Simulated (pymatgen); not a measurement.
# How thermal motion changes the powder pattern of HgI₂

HgI₂, tetragonal, space group I4₁/amd (No. 141); a = 8.776 Å and c = 24.732 Å. The lines were computed for Cu Kα radiation (1.5418 Å) by kinematic theory, once with the atoms at rest and then with B factors that average 0.39 Å², 0.78 Å² and 1.56 Å². Each pattern is scaled to its strongest line; the right panel compares each line with its height for atoms at rest, relative to the line at the lowest angle.

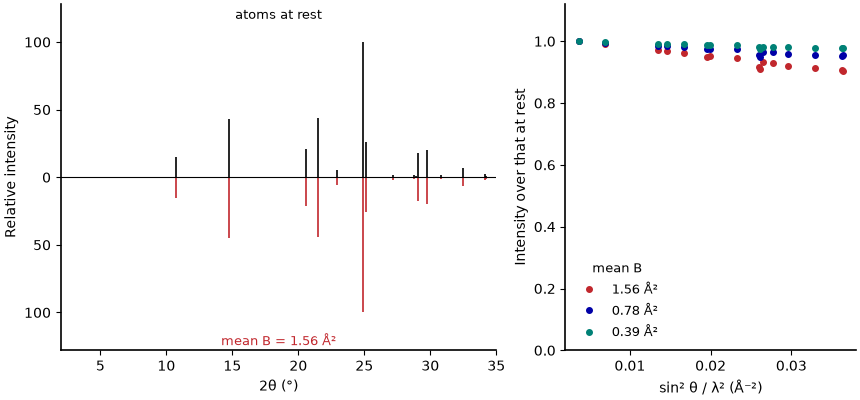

Thermal motion leaves every line where it is and weakens it by exp(−2B sin² θ/λ²), the more the higher the angle. (109) at 34.19°, the line at the highest angle that all runs share, keeps 90 % of its intensity when B averages 1.56 Å², measured against (101) at 10.70°. The formula with that mean B gives 90 %.

Wall times of the underlying runs (pymatgen, X-ray powder pattern, HgI2): 4 runs, 1.4 to 1.5 s each, on 1 thread of Arm Neoverse V1, shared host.
